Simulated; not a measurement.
## Ti4Si6H2N: geometry relaxation (part 1 of 4)

- system: Ti4Si6H2N (slab, 13 atoms in the cell)
- method: DFT PBE, scalar-relativistic, plane waves, PAW, spin-polarised

The structure derives from a Materials Project entry. The input holds or restrains some coordinates. Forces given for the steps count only the free coordinates. It belongs to a series of runs on one base structure; here: NH2 at a top Ti site, atoms relaxed.

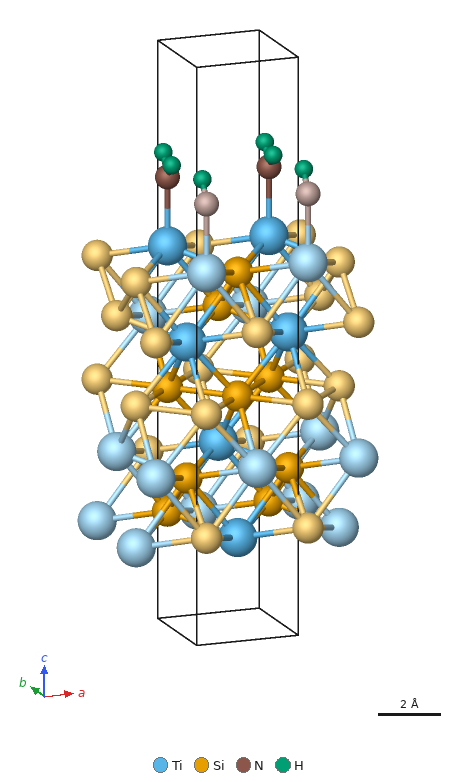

Figure 1. The structure as given in the input (ball-and-stick view of the cell of the calculation, with the vacuum cut short, seen slightly off an axis; neighbours outside the cell are drawn fainter). An atom can appear more than once, as a periodic image.

## The input
```yaml
crystal:
  lattice:
    - [3.53021005, 0.0, 0.0]
    - [0.0, 3.56517397, 0.0]
    - [0.0, 0.0, 29.4811492621]
  atoms:
    - { symbol: Ti, position: [0.5, 0.25, 0.2883198319] }
    - { symbol: Si, position: [0.0, 0.75, 0.3088933948] }
    - { symbol: Si, position: [0.0, 0.25, 0.3623157272] }
    - { symbol: Ti, position: [0.5, 0.75, 0.3828892993] }
    - { symbol: Si, position: [0.5, 0.25, 0.4500975545] }
    - { symbol: Si, position: [0.0, 0.75, 0.4503862666] }
    - { symbol: Ti, position: [0.0, 0.25, 0.5175945218] }
    - { symbol: Si, position: [0.5, 0.75, 0.538168094] }
    - { symbol: Si, position: [0.5, 0.25, 0.5915904264] }
    - { symbol: Ti, position: [0.0, 0.75, 0.6121639892] }
    - { symbol: "N", position: [0.0, 0.75, 0.6908583433], spin: 1.0 }
    - { symbol: H, position: [0.0450542572, 0.9740928845, 0.7116801681] }
    - { symbol: H, position: [0.9549457428, 0.5259071155, 0.7116801681] }
basis:
  ecutwfc: 600.0
  fft_grid_basis: typed
kpoints:
  mp_grid: { grid: [7, 7, 1] }
hamiltonian:
  xc: pbe
  pseudopotentials: { kind: paw }
scf:
  occupations: { method: gaussian, width: 0.1 }
output:
  forces: true
  eigenvalues: true
  populations: true
efield:
  axis: 3
  dipole_correction: true
  ramp_width: 0.04
magnetization:
  spin_polarized: true
relax:
  adjacent_minimum: "off"
  f_tol: 0.04
  max_steps: 40
  constraints: [{ sites: [0, 1, 2, 3] }]
```

Command:
```bash
dft run input.yaml --threads 2 --pin off --max-ram 4423MiB --backend cpu --events-out ev --progress --plain --runs-dir out
```

## What the program printed
```
Engine: dft, x86_64-unknown-linux-gnu
Pseudopotentials: kind: paw
Pseudopotential: Ti, paw, valence charge 12, recommended cutoff 420 eV (normal), Ti.paw
Pseudopotential: Si, paw, valence charge 4, recommended cutoff 420 eV (normal), Si.paw
Pseudopotential: N, paw, valence charge 5, recommended cutoff 420 eV (normal), N.paw
Pseudopotential: H, paw, valence charge 1, recommended cutoff 420 eV (normal), H.paw
Functional definition: PBE
  parameter kappa = 0.804
  parameter beta = 0.06672455060314922
  exchange = pbe_x(kappa = kappa, mu = beta*pi^2/3)
  correlation = pbe_c(beta = beta)
Crystal: 13 atoms, lattice volume = 371.044 Å³
Basis set: ecut = 600 eV, 12249 PW (Γ), exchange–correlation on 60×60×480 points (8 copies of the dense FFT grid, shifted against one another)
Bands: 53, of which v1, the nominal top of the filled ones, is band 40 counted from 1 (39 counted from 0)
Symmetry: 2 space group operations
k-points: 25 of 49
Non-local potential: Ti, projectors of the file, l = 0: 3, l = 1: 2, l = 2: 3, l = 3: 1
Non-local potential: Si, projectors of the file, l = 0: 2, l = 1: 2, l = 2: 2
Non-local potential: N, projectors of the file, l = 0: 2, l = 1: 2, l = 2: 1
Non-local potential: H, projectors of the file, l = 0: 2, l = 1: 1
PAW form: soft (Blöchl's): semilocal exchange-correlation on the pseudo side does not see the compensation charge
PAW one-centre angular grid: Ti, 590 points (default); XC on 64 Gauss nodes
PAW one-centre angular grid: Si, 110 points (default); XC on 64 Gauss nodes
PAW one-centre angular grid: N, 110 points (default); XC on 64 Gauss nodes
PAW one-centre angular grid: H, 110 points (default); XC on 64 Gauss nodes
Initial density: superposition of atomic densities (neutral atoms: chi_scale 0, normalization atom)
Starting moments: Σ|m| = 1 μB on 1 of 13 sites
Initial wavefunctions: pseudopotential atomic-orbital guess
Functional: x = pbe(κ = 0.804, μ = 0.2195149727645171), c = pbe(β = 0.06672455060314922)
```

Time and hardware: the PBE relaxation behind this (13 atoms in its input) took 15 min (wall time) on 2 threads of Intel Xeon Platinum 8488C (Sapphire Rapids), with a peak memory of 1.8 GiB. The host was shared with other jobs. The program was a development build.
